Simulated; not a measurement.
Geometry relaxation of TaSi2 (part 1 of 2)

TaSi2 (P6₄22, 9 atoms in the cell), computed with DFT r2SCAN, scalar-relativistic, plane waves, PAW, no spin polarisation.

The structure derives from an entry of the Crystallography Open Database. It belongs to a series of runs on one base structure; here: the database's cell, atoms relaxed. Figures and captions count atoms from 1; the log counts them from 0 in places.

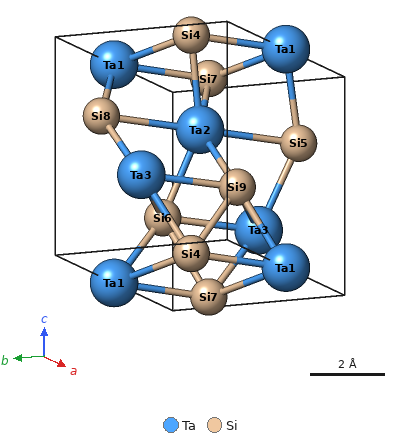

Figure 1. The structure as given in the input (ball-and-stick view of the cell of the calculation, seen at an oblique angle; atoms are numbered from 1 in the order of the input). An atom can appear more than once, as a periodic image.

Summary:

| quantity | value |
| --- | --- |
| outcome | converged |
| space group (tolerance 0.01 Å) | P6₄22 (181) |
| electrons treated | 63 |
| free energy | −33671.4950 eV |
| Fermi energy | 15.203 eV |
| gap on the k-point mesh | none (metallic) |
| pressure | −0.84 GPa |
| final volume | 130.21 Å³ |
| largest force (length of the vector) at the end | 0.004 eV/Å |
| final cell | a = 4.784 Å, b = 4.784 Å, c = 6.570 Å, α = 90.00°, β = 90.00°, γ = 120.00° |
| hardware | 2 threads of AMD EPYC (Zen 5), 32 GiB of memory available, shared host |
| wall time | 38 s (CPU time 76 s) |
| peak memory | 1.1 GiB |

Notes:

The program warns: the SCF threshold is looser than advised for the printed stress. Spin–orbit coupling is left out, which matters for Ta.

Input:
```yaml
crystal:
  lattice:
    - [4.7839, 0.0, 0.0]
    - [-2.39195, 4.1429789292, 0.0]
    - [0.0, 0.0, 6.57]
  atoms:
    - { symbol: Ta, position: [0.5, 0.0, 0.0] }
    - { symbol: Ta, position: [0.5, 0.5, 0.6666666667] }
    - { symbol: Ta, position: [0.0, 0.5, 0.3333333333] }
    - { symbol: Si, position: [0.15897, 0.31794, 0.0] }
    - { symbol: Si, position: [0.84103, 0.15897, 0.6666666667] }
    - { symbol: Si, position: [0.68206, 0.84103, 0.3333333333] }
    - { symbol: Si, position: [0.84103, 0.68206, 0.0] }
    - { symbol: Si, position: [0.15897, 0.84103, 0.6666666667] }
    - { symbol: Si, position: [0.31794, 0.15897, 0.3333333333] }
basis:
  ecutwfc: 500
kpoints:
  mp_grid: { grid: [12, 12, 6] }
hamiltonian:
  xc: r2scan
scf:
  occupations: { method: gaussian, width: 0.1 }
output:
  forces: true
  stress: true
  eigenvalues: true
  write_density: true
  write_potential: true
  elf: true
  volumetric_format: npy
relax:
  adjacent_minimum: "off"
  f_tol: 0.01
  max_steps: 40
```

Launch command:
```bash
dft run input.yaml --threads 2 --pin off --max-ram 5120MiB --backend cpu --events-out ev --progress --plain --runs-dir out
```

Output:
```
Warning: output.stress: scf.convergence.dr2_threshold = 1e-7 eV (the SCF's general default) is looser than the 9e-10 eV advised for a printed stress (1e-10 eV for each atom of the cell: 9). What an SCF threshold leaves in a stress goes as its square root, and in the free energy as the threshold itself, and one threshold admits the most on a small cell: of the crystals measured, under no hybrid functional and no lock of the moments, on runs that ended without the residual-converged pass, on stresses that held no estimate of that error, the worst erred by over 100 MPa in a component at 1e-7 eV an atom and by under 5 at 1e-10. Every solve of this run answers to scf.convergence.dr2_threshold, and the tensor of one is reported: a single SCF on the reported geometry and on this run's grids (its basis.xc_grid and basis.ecutrho_ratio typed), with scf.convergence.dr2_threshold at 9e-10 eV or tighter, prints it and tightens no other solve. Else set scf.convergence.dr2_threshold to 9e-10 eV or tighter. The threshold is an SCF's pass mark: one that does not reach it within its budget of iterations ends unconverged, or closes short of it on a stop that the run arms, and scf.convergence.dr2_threshold's page says what that costs each kind of run
Engine: dft, x86_64-unknown-linux-gnu
Pseudopotentials: kind: paw
Pseudopotential: Ta, paw, valence charge 13, recommended cutoff 500 eV (meta_gga), Ta.paw
Pseudopotential: Si, paw, valence charge 4, recommended cutoff 500 eV (meta_gga), Si.paw
Functional definition: r2SCAN
  parameter k0 = 0.174
  parameter k1 = 0.065
  parameter a1 = 4.9479
  exchange = r2scan_x(k0 = k0, k1 = k1, a1 = a1)
  correlation = r2scan_c
Crystal: 9 atoms, lattice volume = 130.215 Å³
Basis set: ecut = 500 eV, 3281 PW (Γ), exchange–correlation on 144×144×192 points (64 copies of the dense FFT grid, shifted against one another)
Bands: 41, of which v1, the nominal top of the filled ones, is band 32 counted from 1 (31 counted from 0)
Symmetry: 12 space group operations
Space group: P6422 (ITA 181), of the structure as read, at distance tolerance 5.1e-5 Å
k-points: 76 of 864 (time reversal used)
Non-local potential: Ta, projectors of the file, l = 0: 3, l = 1: 2, l = 2: 2, l = 3: 1
Non-local potential: Si, projectors of the file, l = 0: 2, l = 1: 2, l = 2: 2
PAW form: soft (Blöchl's): semilocal exchange-correlation on the pseudo side does not see the compensation charge
PAW frozen core: Ta, regenerated for the run's functional (the file was generated under x = pbe(κ = 0.804, μ = 0.2195149727645171), c = pbe(β = 0.06672455060314922))
PAW frozen core: Si, regenerated for the run's functional (the file was generated under x = pbe(κ = 0.804, μ = 0.2195149727645171), c = pbe(β = 0.06672455060314922))
PAW one-centre angular grid: Ta, 590 points (default); XC on 160 Gauss nodes
PAW one-centre angular grid: Si, 302 points (default); XC on 160 Gauss nodes
Initial density: superposition of atomic densities (neutral atoms: chi_scale 0, normalization atom), corrected by the library's trained network
Initial wavefunctions: pseudopotential atomic-orbital guess
Functional: x = r2scan, c = r2scan; τ floored in thin density (d = 2e-4 eV/Å³)
SCF iter   1: F=—  HF=-33671.334567 eV  |F-HF|=—  |Δ(HF+E_count)|=         —  Δρ=8.19e-3  dr2=1.19e-1  dr2_τ=1.15e-1  ethr=1.77e-3  ⟨swp⟩=7.0  Hψ=14780  notcnv=0
preconditioner: auto → Kerker (q_TF=auto, 2.417 Å⁻¹)  [metal: Δε(μ)=0.022 eV  Ē_g=7.800 eV  σ=0.100 eV  W_gap=0.12  n_scr=22 (ndim 8)  ℏωp=20.3 eV  f_vac=0.000  D(μ)=3.17/eV (n_scr^D=22)]
SCF iter   2: F=—  HF=-33671.487175 eV  |F-HF|=—  |Δ(HF+E_count)|=   1.53e-1  Δρ=4.38e-3  dr2=1.87e-2  dr2_τ=1.53e-3  ethr=1.90e-4  ⟨swp⟩=2.0  Hψ=5693  notcnv=0  defer=235
SCF iter   3: F=—  HF=-33671.493223 eV  |F-HF|=—  |Δ(HF+E_count)|=   6.05e-3  Δρ=1.67e-3  dr2=2.64e-3  dr2_τ=2.51e-4  ethr=2.96e-5  ⟨swp⟩=2.0  Hψ=4336  notcnv=0  defer=235
SCF iter   4: F=—  HF=-33671.493828 eV  |F-HF|=—  |Δ(HF+E_count)|=   6.05e-4  Δρ=1.98e-4  dr2=5.31e-5  dr2_τ=3.19e-6  ethr=4.19e-6  ⟨swp⟩=2.0  Hψ=4364  notcnv=0  defer=235
SCF iter   5: F=—  HF=-33671.493853 eV  |F-HF|=—  |Δ(HF+E_count)|=   2.51e-5  Δρ=4.20e-5  dr2=2.56e-6  dr2_τ=1.51e-7  ethr=8.42e-8  ⟨swp⟩=2.0  Hψ=4370  notcnv=0  defer=235
SCF iter   6: F=-33671.493856 eV  HF=-33671.493856 eV  |F-HF|=2.78e-8  |Δ(HF+E_count)|=   3.39e-6  Δρ=1.27e-5  dr2=3.12e-7  dr2_τ=2.64e-8  ethr=3.97e-9  ⟨swp⟩=16.9  Hψ=26163  notcnv=0
SCF 1 converged in 6 iterations: F = -33671.493856 eV  dr2 = 3.12e-7
  greatest PAW one-centre occupation: 0.998 electrons in one spin orbital (limit 2), on the Ta atom at site 2 (counted from 0), in its partial waves of l = 0
relax step   1: F+E_penalty+E_count = -33671.49385639 eV  Δ(F+E_penalty+E_count) = +0.000e0 eV  max|allowed force component| = 7.256e-2 eV/Å  Δτ_max = 0.0000 Å  (6 SCF iters, dr2 threshold 2.50e-6 eV, accepted)
Initial density: handed on by an earlier stage of this run
Initial wavefunctions: those handed on with the density
iter 1 solved again at ethr=3.32e-7 eV; its pass at ethr=3.10e-3 eV (dr2=2.09e-4 eV) is discarded
SCF iter   1: F=—  HF=-33671.494931 eV  |F-HF|=—  |Δ(HF+E_count)|=         —  Δρ=3.04e-4  dr2=1.90e-4  dr2_τ=4.16e-5  ethr=3.32e-7  ⟨swp⟩=2.0  Hψ=9499  notcnv=0  defer=150
preconditioner: auto → Kerker (q_TF=auto, 2.417 Å⁻¹)  [metal: Δε(μ)=0.018 eV  Ē_g=7.835 eV  σ=0.100 eV  W_gap=0.10  n_scr=22 (ndim 8)  ℏωp=20.3 eV  f_vac=0.000  D(μ)=3.02/eV (n_scr^D=22)]
SCF iter   2: F=—  HF=-33671.495018 eV  |F-HF|=—  |Δ(HF+E_count)|=   8.75e-5  Δρ=2.03e-4  dr2=8.12e-5  dr2_τ=5.90e-7  ethr=3.01e-7  ⟨swp⟩=2.1  Hψ=3970  notcnv=0  defer=150
SCF iter   3: F=—  HF=-33671.495007 eV  |F-HF|=—  |Δ(HF+E_count)|=   1.16e-5  Δρ=2.13e-5  dr2=5.22e-7  dr2_τ=3.62e-7  ethr=1.29e-7  ⟨swp⟩=2.0  Hψ=4340  notcnv=0  defer=150
SCF iter   4: F=-33671.495008 eV  HF=-33671.495008 eV  |F-HF|=1.88e-7  |Δ(HF+E_count)|=   1.23e-6  Δρ=1.25e-5  dr2=1.60e-7  dr2_τ=2.43e-9  ethr=5.22e-10  ⟨swp⟩=14.8  Hψ=23396  notcnv=0
SCF 2 converged in 4 iterations: F = -33671.495008 eV  dr2 = 1.60e-7
relax step   2: F+E_penalty+E_count = -33671.49500825 eV  Δ(F+E_penalty+E_count) = -1.152e-3 eV  max|allowed force component| = 4.037e-3 eV/Å  Δτ_max = 0.0056 Å  (4 SCF iters, dr2 threshold 3.29e-7 eV, accepted)
iter 1 solved again at ethr=2.54e-10 eV; its pass at ethr=3.10e-3 eV (dr2=1.60e-7 eV) is discarded
SCF iter   1: F=—  HF=-33671.495008 eV  |F-HF|=—  |Δ(HF+E_count)|=         —  Δρ=1.25e-5  dr2=1.60e-7  dr2_τ=2.43e-9  ethr=2.54e-10  ⟨swp⟩=1.0  Hψ=8056  notcnv=0
preconditioner: auto → Kerker (q_TF=auto, 2.417 Å⁻¹)  [metal: Δε(μ)=0.019 eV  Ē_g=7.834 eV  σ=0.100 eV  W_gap=0.11  n_scr=22 (ndim 8)  ℏωp=20.3 eV  f_vac=0.000  D(μ)=3.02/eV (n_scr^D=22)]
SCF iter   2: F=-33671.495008 eV  HF=-33671.495008 eV  |F-HF|=9.06e-8  |Δ(HF+E_count)|=   1.28e-7  Δρ=8.71e-6  dr2=8.23e-8  dr2_τ=1.21e-9  ethr=1.59e-10  ⟨swp⟩=6.9  Hψ=18736  notcnv=0
SCF 3 converged in 2 iterations: F = -33671.495008 eV  dr2 = 8.23e-8
relax step   3: F+E_penalty+E_count = -33671.49500828 eV  Δ(F+E_penalty+E_count) = -3.050e-8 eV  max|allowed force component| = 3.998e-3 eV/Å  Δτ_max = 0.0000 Å  (2 SCF iters, accepted)
iter 1 solved again at ethr=1.31e-10 eV; its pass at ethr=3.10e-3 eV (dr2=8.23e-8 eV) is discarded
SCF iter   1: F=—  HF=-33671.495008 eV  |F-HF|=—  |Δ(HF+E_count)|=         —  Δρ=8.71e-6  dr2=8.23e-8  dr2_τ=1.21e-9  ethr=1.31e-10  ⟨swp⟩=1.0  Hψ=9272  notcnv=0
SCF iter   2: F=-33671.495008 eV  HF=-33671.495008 eV  |F-HF|=4.66e-8  |Δ(HF+E_count)|=   5.91e-8  Δρ=6.11e-6  dr2=4.28e-8  dr2_τ=5.44e-10  ethr=1.31e-10  ⟨swp⟩=8.0  Hψ=16730  notcnv=0
SCF 4 converged in 2 iterations: F = -33671.495008 eV  dr2 = 4.28e-8
```

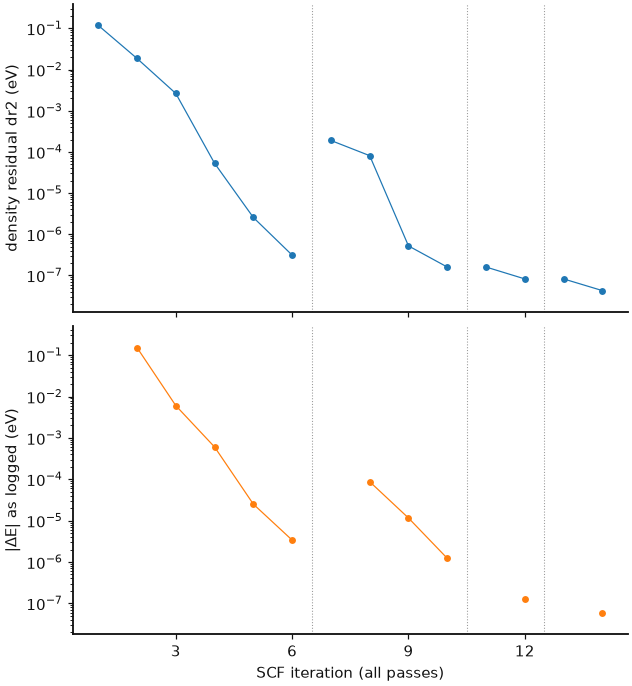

Figure 2. Convergence of the self-consistent field: density residual dr2 and size of the energy change against the SCF iteration. Dotted lines part the SCF passes that the log prints in full.

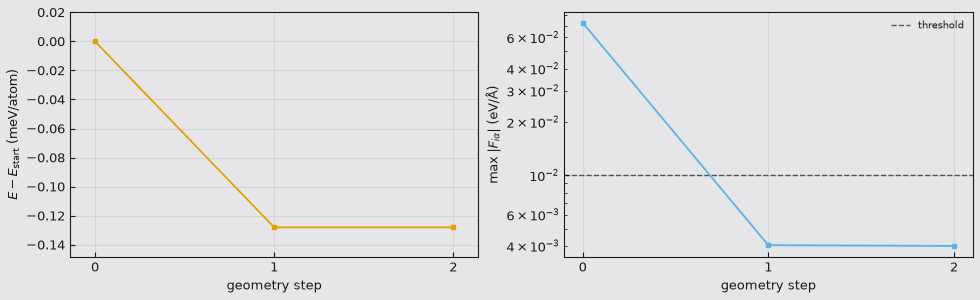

Figure 3. Progress of the relaxation, step by step (the first geometry is step 0 here and step 1 in the log). The largest moves, 0.006 Å, are those of Si4, Si5, Si6, Si7, Si8 and Si9. Ta stays in place. The cell doesn't change. Among the contacts that change: Si4–Si7 2.634 → 2.623 Å, Ta1–Si4 2.826 → 2.831 Å. The space group stays P6_422 (No. 181). Over 2 geometry steps the energy falls by 0.1 meV per atom. The largest force component goes from 0.073 to 0.004 eV/Å. (Atoms are counted from 1 in the order of the input.)
